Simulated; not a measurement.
**Ca2Cd3FeP4: searching below the plain SCF**

Plain starts of Ca2Cd3FeP4 have been run. Do the further runs listed below go lower? The cell (10 atoms) is Ca₂Cd₃FeP₄ as a supercell of a measured crystal with one cation replaced (not relaxed). One Cd of COD entry 7221218 is replaced by Fe, with no charge compensation.

Method: DFT LDA+U, PAW, plane waves, scalar-relativistic; U − J = 5.3 eV on Fe d.

## (1) The structure to begin with

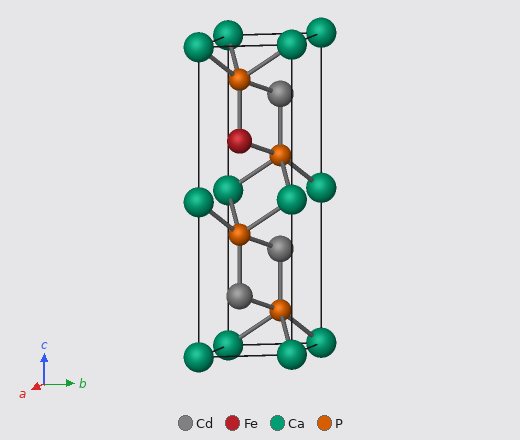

The starting structure, seen slightly off an axis (cadmium grey, iron red, calcium teal, phosphorus orange). Atoms on the faces are drawn again on the opposite ones.

Coordinates:

```xyz
10
Lattice="4.2770 0.0000 0.0000 -2.1385 3.7040 0.0000 0.0000 0.0000 14.0620" Properties=species:S:1:pos:R:3 pbc="T T T"
Cd    0.0000    2.4693    4.4780
Cd    0.0000    2.4693   11.5090
Cd    2.1385    1.2347    2.5530
Fe    2.1385    1.2347    9.5840
Ca    0.0000    0.0000    0.0000
Ca    0.0000    0.0000    7.0310
P     0.0000    2.4693    1.6910
P     0.0000    2.4693    8.7220
P     2.1385    1.2347    5.3400
P     2.1385    1.2347   12.3710
```

In tables a label like P10 counts atoms in the order of input.yaml; a structure file may count by element.

Known so far: 6 plain starts ended in 3 states. The lowest came from “spin on, no moments given (the program may seed its own), plain SCF”: ferromagnetic, site moments Fe4 3.14 μB, total 3.61 μB per cell, no gap on the k-mesh, free energy -35224.6142 eV.

Runs to come: usual moment, default search for lower states; whole orbital fillings typed, symmetry off, plain SCF; the moments typed in its input, symmetry off, plain SCF; the moments typed in its input, standard search for lower states.

A plain SCF has the search for lower states switched off and ends at the first converged state. The default search lets the program follow hints of a lower state (another filling of open shells, a soft direction), where it sees any. The standard and full searches may also try other magnetic orders and fillings, and need not reach the lowest state. With a search on, the program may also reshape the start on open shells. 

Moments by site are taken inside atomic spheres; the rest lies between them.

## (2) Usual moment, default search for lower states

input.yaml

```yaml
crystal:
  lattice:
    - [4.27699972, 0.0, 0.0]
    - [-2.13849986, 3.70399041, 0.0]
    - [0.0, 0.0, 14.062]
  atoms:
    - { symbol: Cd, position: [0.33333333, 0.66666667, 0.31845] }
    - { symbol: Cd, position: [0.33333333, 0.66666667, 0.81845] }
    - { symbol: Cd, position: [0.66666667, 0.33333333, 0.18155] }
    - { symbol: Fe, position: [0.66666667, 0.33333333, 0.68155], spin: 4.0 }
    - { symbol: Ca, position: [0.0, 0.0, 0.0] }
    - { symbol: Ca, position: [0.0, 0.0, 0.5] }
    - { symbol: P, position: [0.33333333, 0.66666667, 0.12025] }
    - { symbol: P, position: [0.33333333, 0.66666667, 0.62025] }
    - { symbol: P, position: [0.66666667, 0.33333333, 0.37975] }
    - { symbol: P, position: [0.66666667, 0.33333333, 0.87975] }
magnetization:
  spin_polarized: true
hamiltonian:
  xc: lda
  pseudopotentials: { kind: paw }
  hubbard: { sites: [{ species: Fe, l: d, u_eff: 5.3 }] }
basis:
  ecutwfc: 420
kpoints:
  mp_grid: { grid: [4, 4, 1] }
scf:
  occupations: { method: fermi_dirac, width: 0.02 }
output:
  forces: true
  stress: true
```

Launch:

```
$ dft run input.yaml --threads 4 --pin off --max-ram 9216MiB --backend cpu --events-out ev --progress --plain --runs-dir out
```

The log of the run:

```text
Cd: projections on atomic orbitals take those of the free atom [Ar 3d10] 4s2 4p6 4d10 5s2, of charge +0.00 (hamiltonian.pseudopotentials.projection_atoms); the dataset's partial waves leave at most 1.3e-5 of an orbital's norm unspanned inside its sphere
Fe: projections on atomic orbitals take those of the free atom [Ne] 3s2 3p6 3d6 4s2, of charge +0.00 (hamiltonian.pseudopotentials.projection_atoms); the dataset's partial waves leave at most 1.1e-6 of an orbital's norm unspanned inside its sphere
Ca: projections on atomic orbitals take those of the free atom [Ne] 3s2 3p6 4s2, of charge +0.00 (hamiltonian.pseudopotentials.projection_atoms); the dataset's partial waves leave at most 2.9e-7 of an orbital's norm unspanned inside its sphere
P: projections on atomic orbitals take those of the free atom [Ne] 3s2 3p3, of charge +0.00 (hamiltonian.pseudopotentials.projection_atoms); the dataset's partial waves leave at most 1.0e-7 of an orbital's norm unspanned inside its sphere
Engine: dft, aarch64-unknown-linux-gnu
Pseudopotentials: kind: paw
Pseudopotential: Cd, paw, valence charge 20, recommended cutoff 420 eV (normal), Cd.paw
Pseudopotential: Fe, paw, valence charge 16, recommended cutoff 420 eV (normal), Fe.paw
Pseudopotential: Ca, paw, valence charge 10, recommended cutoff 420 eV (normal), Ca.paw
Pseudopotential: P, paw, valence charge 5, recommended cutoff 420 eV (normal), P.paw
Functional definition: SPW92
  exchange = slater_x
  correlation = pw_c
Crystal: 10 atoms, lattice volume = 222.770 Å³
Basis set: ecut = 420 eV, 4349 PW (Γ)
Bands: 72, of which v1, the nominal top of the filled ones, is band 58 counted from 1 (57 counted from 0)
Symmetry: 6 space group operations
Space group: P3m1 (ITA 156), of the structure as read, at distance tolerance 6.1e-5 Å
Magnetic group: BNS 156.49 (UNI 1279), of the structure as read, at distance tolerance 6.1e-5 Å
k-points: 4 of 16 (time reversal used)
Non-local potential: Cd, projectors of the file, l = 0: 3, l = 1: 2, l = 2: 2, l = 3: 1
Non-local potential: Fe, projectors of the file, l = 0: 3, l = 1: 2, l = 2: 3, l = 3: 1
Non-local potential: Ca, projectors of the file, l = 0: 3, l = 1: 2, l = 2: 2
Non-local potential: P, projectors of the file, l = 0: 2, l = 1: 2, l = 2: 2
PAW form: soft (Blöchl's): semilocal exchange-correlation on the pseudo side does not see the compensation charge
PAW frozen core: Cd, regenerated for the run's functional, and the local potential with it (the file was generated under x = pbe(κ = 0.804, μ = 0.2195149727645171), c = pbe(β = 0.06672455060314922))
PAW frozen core: Fe, regenerated for the run's functional, and the local potential with it (the file was generated under x = pbe(κ = 0.804, μ = 0.2195149727645171), c = pbe(β = 0.06672455060314922))
PAW frozen core: Ca, regenerated for the run's functional, and the local potential with it (the file was generated under x = pbe(κ = 0.804, μ = 0.2195149727645171), c = pbe(β = 0.06672455060314922))
PAW frozen core: P, regenerated for the run's functional, and the local potential with it (the file was generated under x = pbe(κ = 0.804, μ = 0.2195149727645171), c = pbe(β = 0.06672455060314922))
PAW one-centre angular grid: Cd, 590 points (default); XC on 64 Gauss nodes
PAW one-centre angular grid: Fe, 590 points (default); XC on 64 Gauss nodes
PAW one-centre angular grid: Ca, 110 points (default); XC on 64 Gauss nodes
PAW one-centre angular grid: P, 110 points (default); XC on 64 Gauss nodes
Initial density: superposition of atomic densities (chi_scale 0.1, normalization cell, long waves kept (reshape's long-wave potential 0.12 eV rms))
Starting moments: Σ|m| = 4 μB on 1 of 10 sites
Initial wavefunctions: pseudopotential atomic-orbital guess
Functional: x = slater, c = lda
SCF iter   1: F=—  HF=-35229.984620 eV  |F-HF|=—  |Δ(HF+E_count)|=         —  Δρ=4.87e-2 (↑2.73e-2 ↓4.87e-2)  dr2=4.10e1  dr2_m=6.06e-1  M=4.379 μB ∫|m|=4.891 μB  β_m=1.00  ethr=3.10e-3  ⟨swp⟩=13.4  Hψ=3088  notcnv=0  defer=2
preconditioner: auto → Resta (q_TF=auto, 2.447 Å⁻¹)  ε∞=9.0  [insulator: Δε(μ)=0.091 eV  Ē_g=7.258 eV  σ=0.020 eV  W_gap=0.80  n_scr=52 (ndim 8)  ℏωp=20.5 eV  f_vac=0.003  D(μ)=3.90/eV (n_scr^D=24)  ε∞_Penn≈9.0]
spin=Collinear: Resta preconditioning applied to the charge; magnetization (m = ρ↑ − ρ↓) channel mixes plain (no charge-response kernel on spin).
SCF iter   2: F=—  HF=-35225.638964 eV  |F-HF|=—  |Δ(HF+E_count)|=    4.35e0  Δρ=4.23e-2 (↑1.72e-2 ↓4.23e-2)  dr2=1.21e1  dr2_m=1.12e0  M=3.750 μB ∫|m|=3.835 μB  β_m=0.30  ethr=3.10e-3  ⟨swp⟩=4.1  Hψ=1113  notcnv=0  defer=46
SCF iter   3: F=—  HF=-35224.627763 eV  |F-HF|=—  |Δ(HF+E_count)|=    1.01e0  Δρ=1.63e-2 (↑1.63e-2 ↓1.13e-2)  dr2=5.25e0  dr2_m=1.03e-1  M=4.000 μB ∫|m|=4.224 μB  β_m=0.30  ethr=3.10e-3  ⟨swp⟩=3.5  Hψ=1135  notcnv=0  defer=57
SCF iter   4: F=—  HF=-35223.743419 eV  |F-HF|=—  |Δ(HF+E_count)|=   8.84e-1  Δρ=1.12e-2 (↑1.10e-2 ↓1.12e-2)  dr2=4.03e-1  dr2_m=1.78e-1  M=4.000 μB ∫|m|=4.095 μB  β_m=0.30  ethr=3.10e-3  ⟨swp⟩=3.8  Hψ=856  notcnv=0  defer=51
SCF iter   5: F=—  HF=-35223.789770 eV  |F-HF|=—  |Δ(HF+E_count)|=   4.64e-2  Δρ=1.46e-2 (↑6.80e-3 ↓1.46e-2)  dr2=2.98e-1  dr2_m=2.17e-1  M=3.923 μB ∫|m|=3.978 μB  β_m=0.30  ethr=3.48e-4  ⟨swp⟩=3.8  Hψ=861  notcnv=0  defer=51
SCF iter   6: F=—  HF=-35223.876670 eV  |F-HF|=—  |Δ(HF+E_count)|=   8.69e-2  Δρ=6.66e-3 (↑6.66e-3 ↓5.65e-3)  dr2=2.36e-2  dr2_m=7.11e-2  M=3.995 μB ∫|m|=4.053 μB  β_m=1.00  ethr=2.57e-4  ⟨swp⟩=3.2  Hψ=739  notcnv=0  defer=51
SCF iter   7: F=—  HF=-35223.983914 eV  |F-HF|=—  |Δ(HF+E_count)|=   1.07e-1  Δρ=9.06e-3 (↑1.36e-3 ↓9.06e-3)  dr2=2.59e-1  dr2_m=4.60e-2  M=3.744 μB ∫|m|=3.851 μB  β_m=0.30  ethr=2.04e-5  ⟨swp⟩=3.5  Hψ=1151  notcnv=0  defer=51
SCF iter   8: F=—  HF=-35224.053954 eV  |F-HF|=—  |Δ(HF+E_count)|=   7.00e-2  Δρ=5.77e-3 (↑1.62e-3 ↓5.77e-3)  dr2=7.98e-2  dr2_m=2.50e-2  M=3.742 μB ∫|m|=3.847 μB  β_m=1.00  ethr=2.04e-5  ⟨swp⟩=4.0  Hψ=1141  notcnv=0  defer=53
SCF iter   9: F=—  HF=-35224.103690 eV  |F-HF|=—  |Δ(HF+E_count)|=   4.97e-2  Δρ=1.38e-3 (↑1.04e-3 ↓1.38e-3)  dr2=1.87e-2  dr2_m=4.18e-4  M=3.723 μB ∫|m|=3.834 μB  β_m=1.00  ethr=2.04e-5  ⟨swp⟩=4.0  Hψ=1117  notcnv=0  defer=53
SCF iter  10: F=—  HF=-35224.146834 eV  |F-HF|=—  |Δ(HF+E_count)|=   4.31e-2  Δρ=1.64e-3 (↑7.85e-4 ↓1.64e-3)  dr2=1.29e-2  dr2_m=8.05e-4  M=3.745 μB ∫|m|=3.852 μB  β_m=1.00  ethr=1.61e-5  ⟨swp⟩=3.9  Hψ=1026  notcnv=0  defer=55
[... 8 lines left out ...]
spin-set hold released at iteration 17 (site moments' squared step at or under half its running peak, from the soft ceiling on): the magnetisation degrees of freedom join the quasi-Newton model from the next iteration; the mixer history was flushed
[... 18 lines left out ...]
SCF 1 converged in 35 iterations: F = -35224.402821 eV  dr2 = 6.30e-8
Symmetry: 2 space group operations
k-points: 7 of 16 (time reversal used)
Initial density: read from a saved state, or passed on in memory by an earlier SCF of this step, an earlier step, the calling program or the single point that the run made first
Starting moments: Σ|m| = 4 μB on 1 of 10 sites; this step starts from the density that it was given
Initial wavefunctions: those read from a saved state, or passed on in memory by an earlier step or the calling program
[... 2 lines left out ...]
preconditioner: auto → Resta (q_TF=auto, 2.447 Å⁻¹)  ε∞=4.7  [insulator: Δε(μ)=0.052 eV  Ē_g=11.590 eV  σ=0.020 eV  W_gap=0.52  n_scr=52 (ndim 8)  ℏωp=22.3 eV  f_vac=0.018  D(μ)=5.27/eV (n_scr^D=38)  ε∞_Penn≈4.7]
[... 1 line as in an earlier run ...]
[... 1 line left out ...]
preconditioner: auto → Kerker (q_TF=auto, 2.447 Å⁻¹)  [metal: Δε(μ)=0.038 eV  Ē_g=11.566 eV  σ=0.020 eV  W_gap=0.41  n_scr=52 (ndim 8)  ℏωp=22.3 eV  f_vac=0.018  D(μ)=6.15/eV (n_scr^D=52)]
spin=Collinear: Kerker preconditioning applied to the charge; magnetization (m = ρ↑ − ρ↓) channel mixes plain (no charge-response kernel on spin).
[... 4 lines left out ...]
SCF iter   7: F=-35224.950221 eV  HF=-35224.950221 eV  |F-HF|=2.08e-8  |Δ(HF+E_count)|=   4.96e-8  Δρ=8.15e-7 (↑8.15e-7 ↓6.18e-7)  dr2=2.20e-8  dr2_m=1.53e-10  M=4.000 μB ∫|m|=4.023 μB  ethr=8.62e-11  ⟨swp⟩=1.6  Hψ=2782  notcnv=0
SCF iter   8: F=-35224.950221 eV  HF=-35224.950221 eV  |F-HF|=2.05e-8  |Δ(HF+E_count)|=  3.64e-11  Δρ=8.14e-7 (↑8.14e-7 ↓6.15e-7)  dr2=2.18e-8  dr2_m=1.52e-10  M=4.000 μB ∫|m|=4.023 μB  ethr=1.90e-11  ⟨swp⟩=1.6  Hψ=2948  notcnv=0
SCF 2 converged in 8 iterations: F = -35224.950221 eV  dr2 = 2.18e-8
iter 1 solved again at ethr=1.87e-11 eV; its pass at ethr=3.10e-3 eV (dr2=2.17e-8 eV) is discarded
SCF iter   1: F=—  HF=-35224.950221 eV  |F-HF|=—  |Δ(HF+E_count)|=         —  Δρ=8.13e-7 (↑8.13e-7 ↓6.15e-7)  dr2=2.17e-8  dr2_m=1.52e-10  M=4.000 μB ∫|m|=4.023 μB  β_m=0.30  ethr=1.87e-11  ⟨swp⟩=3.3  Hψ=3414  notcnv=0  defer=1
preconditioner: auto → Resta (q_TF=auto, 2.447 Å⁻¹)  ε∞=4.7  [insulator: Δε(μ)=0.622 eV  Ē_g=11.576 eV  σ=0.020 eV  W_gap=1.00  n_scr=52 (ndim 8)  ℏωp=22.3 eV  f_vac=0.018  D(μ)=0.00/eV (n_scr^D=0)  ε∞_Penn≈4.7]
[... 1 line as in an earlier run ...]
SCF iter   2: F=-35224.950221 eV  HF=-35224.950221 eV  |F-HF|=5.85e-9  |Δ(HF+E_count)|=   2.86e-9  Δρ=4.80e-7 (↑4.80e-7 ↓3.35e-7)  dr2=6.34e-9  dr2_m=1.05e-10  M=4.000 μB ∫|m|=4.023 μB  ethr=1.87e-11  ⟨swp⟩=9.1  Hψ=3265  notcnv=0
SCF 3 converged in 2 iterations: F = -35224.950221 eV  dr2 = 6.34e-9
the run went on to a lower state, not held to the crystal's whole symmetry: an SCF along what the orbitals of the run's state read of its open shells (or to have them read: on a GPU, or by another smearing), with 4 of the crystal's symmetry operations given up (7 k-points in place of 4), reached one 0.5474 eV belo [...]
Symmetry: 1 space group operations
k-points: 10 of 16 (time reversal used)
iter 1 solved again at ethr=5.46e-12 eV; its pass at ethr=8.62e-7 eV (dr2=6.34e-9 eV) is discarded
SCF iter   1: F=—  HF=-35224.950221 eV  |F-HF|=—  |Δ(HF+E_count)|=         —  Δρ=4.79e-7 (↑4.79e-7 ↓3.34e-7)  dr2=6.31e-9  dr2_m=1.05e-10  M=4.000 μB ∫|m|=4.023 μB  ethr=5.46e-12  ⟨swp⟩=1.0  Hψ=5771  notcnv=0
[... 1 line as in an earlier run ...]
SCF iter   2: F=—  HF=-35224.949230 eV  |F-HF|=—  |Δ(HF+E_count)|=   9.91e-4  Δρ=4.71e-4 (↑3.49e-4 ↓4.71e-4)  dr2=1.88e-3  dr2_m=1.66e-5  M=4.000 μB ∫|m|=4.022 μB  ethr=8.62e-7  ⟨swp⟩=1.5  Hψ=5667  notcnv=0
SCF iter   3: F=—  HF=-35224.950218 eV  |F-HF|=—  |Δ(HF+E_count)|=   9.88e-4  Δρ=3.29e-5 (↑1.79e-5 ↓3.29e-5)  dr2=1.32e-5  dr2_m=2.04e-7  M=4.000 μB ∫|m|=4.023 μB  ethr=8.62e-7  ⟨swp⟩=1.0  Hψ=3106  notcnv=0
SCF iter   4: F=—  HF=-35224.950221 eV  |F-HF|=—  |Δ(HF+E_count)|=   2.40e-6  Δρ=2.18e-6 (↑1.47e-6 ↓2.18e-6)  dr2=3.13e-7  dr2_m=1.96e-9  M=4.000 μB ∫|m|=4.023 μB  ethr=1.32e-8  ⟨swp⟩=1.0  Hψ=2963  notcnv=0
an SCF along what the orbitals of the run's state read of its open shells (or to have them read: on a GPU, or by another smearing), with 5 of the crystal's symmetry operations given up (10 k-points in place of 4), reached no lower state that the run goes on to. This is no proof of a minimum
no probe read this state for a lower one beside it (scf.lower_state_search): an SCF that set out along what the orbitals read of the open shells (or to have them read: on a GPU, or by another smearing), or from atoms, led to it (look_outside_group), and dielectric_reading bears what that SCF, or the last one behin [...]
SCF converged after 2 iterations
Stability not told: the SCF's own minimisation came to no verdict on its close; the lowest value that the minimisation read is 3.9e-2 (residual 3.8e-4): no lower mode is shown, and none is ruled out
Magnetization: 4.0000 μB (60.0000 up, 56.0000 down)
Absolute magnetization: 4.0229 μB (∫|ρ↑−ρ↓|, with the PAW one-centre terms)
Spin contamination: 0.0192 ħ² per cell (⟨S²⟩ above its minimum at these occupations)
Per-site moments (μB) at R_I (Å): [(0.0019132267256981076, 1.078876426610381), (0.0056164007795876415, 1.078876426610381), (0.0010860779980731575, 1.078876426610381), (3.575417210366444, 1.078876426610381), (0.007160964386409989, 1.2345337351237637), (0.014906389451634038, 1.234533735123764), (0.00385796818564146, 1.078876426610381), (0.04008051100587399, 1.078876426610381), (0.006700762045665746, 1.078876426610381), (0.021805795323070334, 1.078876426610381)]
Free energy (F): -35224.950221 eV
Harris-Foulkes:  -35224.950221 eV  (|F-HF|=5.85e-9)
Internal energy: -35224.950221 eV  (E = F + TS)
E sigma→0 (E₀):  -35224.950221 eV
Entropy (-TS):   -0.000000 eV (-0.000 meV/atom)
Fermi energy:    9.379050 eV
--- Per-component energies (eV) ---
  E_band       = -2074.066841
  E_kinetic    = 2685.603634
  E_local      = -17039.836226  (includes V_loc(G=0)·N_el)
  E_nonlocal   = 627.777509
  E_hartree    = 7574.963164
  E_xc         = -1154.363364
  E_vxc        = -1393.459188  (∫ρ·V_xc dr)
  E_hubbard    = 0.907217  (on-site DFT+U / exact-exchange correction)
  E_vhub       = -14.838610  (the Hubbard potential's part of the band-sum identity)
  E_paw        = -16941.855699  (= ΣΔE_a)
  E_vpaw       = -2089.242076  (= ΣTr[D̂ρ^β])
  E_aug_tail   = 0.000909  (compensation charges beyond the density's cutoff)
  E_ewald      = -10981.884344
  E_core_change = 3.736980  (= ΣΔE_core)
  E_smearing   = -0.000000  (= −TS)
  E_closure    = -0.000000  (closes the sum)
  Σ components = -35224.950221   (vs F -35224.950221, Δ=0.00e0)
--- Forces (eV/Å), atoms counted from 1 ---
  atom   1  Cd     0.00000000    -0.00127464     0.00891980
  atom   2  Cd     0.00000000    -0.02913777    -0.22695780
  atom   3  Cd     0.00000000     0.00155060    -0.00557471
  atom   4  Fe     0.00000000    -0.06923893    -0.02222800
  atom   5  Ca     0.00000000     0.00824024     0.02714417
  atom   6  Ca     0.00000000     0.05344936     0.06823116
  atom   7  P      0.00000000    -0.00551908     0.00679776
  atom   8  P      0.00000000     0.07864084     0.69895682
  atom   9  P      0.00000000    -0.00400448    -0.02662136
  atom  10  P      0.00000000    -0.03269774    -0.52865626
  max |Σ_I F_I| component: 1.16e-5 eV/Å
--- Stress (GPa, compression-positive) ---
       -5.673171       0.000000       0.000000
        0.000000      -5.398934      -0.221399
        0.000000      -0.221404      -5.916767
  P = ⅓ Tr σ = -5.6630 GPa (-56.630 kbar)
--- Band table (eV; the first three rows and the last of 14) ---
  k-point 0 ↑: bands = ["-93.4228", "-93.4201", "-93.3763", "-80.7481", "-54.5700", "-54.5622", "-54.5622", "-54.5604", "-54.5546", "-54.5544", "-54.5200", "-54.5133", "-54.5086", "-48.1515", "-46.6432", "-46.6290", "-31.5065", "-31.4389", "-12.8238", "-12.7447", "-12.7399", "-12.7388", "-12.6767", "-12.6753", "-2.0619", "-1.7557", "-1.6459", "-1.2759", "0.0073", "0.0074", "0.0399", "0.0400", "0.2139", "0.2146", "0.3880", "0.4139", "0.4141", "0.4349", "0.4735", "0.5931", "0.7544", "0.7544", "0.8019", "1.7724", "1.7741", "1.9239", "2.3932", "3.2786", "4.0649", "5.1955", "7.1030", "7.8090", "7.8131", "8.1762", "8.1872", "8.5009", "8.5073", "8.9251", "9.0505", "9.0730", "9.7566", "9.9444", "10.2805", "10.8817", "11.3657", "11.5954", "11.6044", "11.7153", "11.7527", "12.6523", "12.6744", "13.0003"]
  k-point 1 ↑: bands = ["-93.4227", "-93.4202", "-93.3764", "-80.7481", "-54.5697", "-54.5651", "-54.5626", "-54.5581", "-54.5544", "-54.5543", "-54.5200", "-54.5134", "-54.5087", "-48.1515", "-46.6432", "-46.6290", "-31.5049", "-31.4373", "-12.8167", "-12.7708", "-12.7457", "-12.7381", "-12.7073", "-12.6822", "-1.7607", "-1.5734", "-1.4932", "-1.1295", "0.0667", "0.0845", "0.1283", "0.1886", "0.2986", "0.3156", "0.3692", "0.3927", "0.4029", "0.4430", "0.5456", "0.6301", "0.7489", "0.7639", "1.0516", "1.6479", "1.8170", "1.9529", "2.5387", "3.3080", "4.6753", "5.0728", "5.6055", "5.8911", "6.6427", "7.1237", "7.3186", "7.4835", "7.5661", "8.1024", "8.2119", "8.2739", "10.6263", "10.7499", "10.9529", "11.2783", "11.5279", "12.2562", "12.3637", "12.4937", "12.5607", "12.6243", "12.7529", "12.8096"]
  k-point 2 ↑: bands = ["-93.4226", "-93.4203", "-93.3765", "-80.7481", "-54.5691", "-54.5672", "-54.5630", "-54.5569", "-54.5544", "-54.5540", "-54.5201", "-54.5135", "-54.5087", "-48.1516", "-46.6432", "-46.6291", "-31.5032", "-31.4358", "-12.8098", "-12.8012", "-12.7525", "-12.7401", "-12.7290", "-12.6891", "-1.4814", "-1.4636", "-1.3707", "-0.9330", "0.1234", "0.1783", "0.2751", "0.3018", "0.3069", "0.3498", "0.3540", "0.4410", "0.4880", "0.4942", "0.6064", "0.7496", "1.1158", "1.1271", "1.1928", "1.4830", "1.8555", "2.0716", "2.7605", "3.3525", "3.9195", "4.1331", "4.3916", "5.1518", "6.0922", "6.7388", "6.7546", "6.9355", "6.9420", "7.7283", "7.9291", "8.0389", "10.1733", "10.4366", "10.9007", "11.0089", "11.4990", "11.6561", "11.8634", "12.7460", "13.2834", "13.2863", "13.3539", "13.4271"]
  k-point 6 ↓: bands = ["-93.4220", "-93.4195", "-93.3710", "-76.8421", "-54.5684", "-54.5663", "-54.5626", "-54.5560", "-54.5540", "-54.5530", "-54.5132", "-54.5085", "-54.5048", "-43.8051", "-43.1184", "-43.1170", "-31.4985", "-31.4257", "-12.8041", "-12.7830", "-12.7600", "-12.7214", "-12.7116", "-12.6898", "-1.4902", "-1.4383", "-1.2975", "-0.6208", "0.1015", "0.1806", "0.2376", "0.3242", "0.3386", "0.3841", "0.3911", "0.4213", "0.4480", "0.5144", "0.6353", "0.6893", "0.9831", "1.2044", "1.3765", "4.1483", "4.4469", "4.6113", "5.2002", "5.5097", "5.8645", "6.1977", "6.2325", "6.7856", "7.0119", "7.2160", "7.6045", "7.7002", "9.9147", "10.1614", "10.3741", "10.8592", "11.2430", "11.3190", "11.5440", "12.1028", "12.2463", "12.3196", "12.6228", "12.7848", "12.9118", "13.1585", "13.2017", "13.3779"]
Occupation matrices written to <dir>
```

Wall time 62 s (4 threads of Arm Neoverse V2, shared host); peak memory 1.2 GiB.

End: ferromagnetic, site moments Fe4 3.58 μB, total 4.00 μB per cell, a gap of 0.62 eV on the k-mesh. Against step 1, the lowest until now, it is 33.6 meV/atom lower.

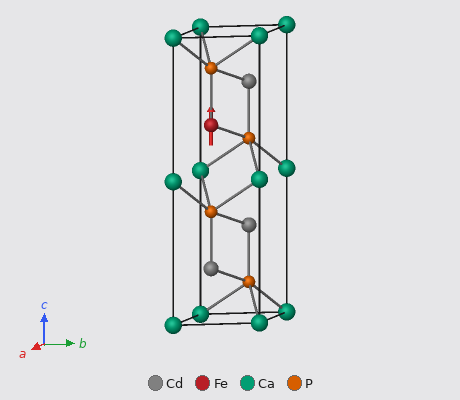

The moments of this state as arrows, longer for larger moments (red one way, blue the other). Without spin-orbit coupling their common direction is free.

(Part 1 of 2 ends here.)
